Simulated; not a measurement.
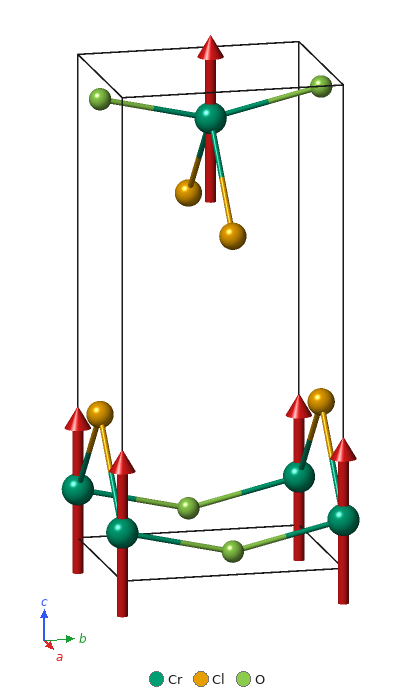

The figure gives a ball-and-stick picture of the atoms, viewed slightly off an axis. One simulation cell is outlined, and atoms on its boundary appear in each equivalent place. Arrows are the site magnetic moments above 0.25 μB (those induced on non-metal atoms are left out); longer means larger, in their computed directions (spin part only); red points roughly along the largest moment (counted as +), blue roughly against it and purple across it.

This is the state reached for CrClO. Run with DFT PBE, spin-orbit coupling, plane waves, PAW and these settings: a basis cut at 420 eV, k-point mesh 10×8×4, Gaussian smearing of 0.05 eV, spinor wavefunctions.

Question: What do the arrows say about the order?

Answer: Ferromagnetic (within this cell). Site moments: 2 Cr +2.6 μB. The net spin moment of the whole cell is 6.0 μB, including what lies between the atoms and on sites without an arrow.

Source of the structure: a structure listed in the Materials Project. It was relaxed at fixed volume with the program, DFT PBE, spin-orbit coupling, plane waves, PAW.

Run time: the PBE fixed-volume relaxation with spin-orbit coupling behind this (6 atoms in its input) needed 2.7 min on 4 threads of Arm Neoverse V1, with a peak memory of 1.5 GiB. The host was shared, so the time is rough. The program was a development build.
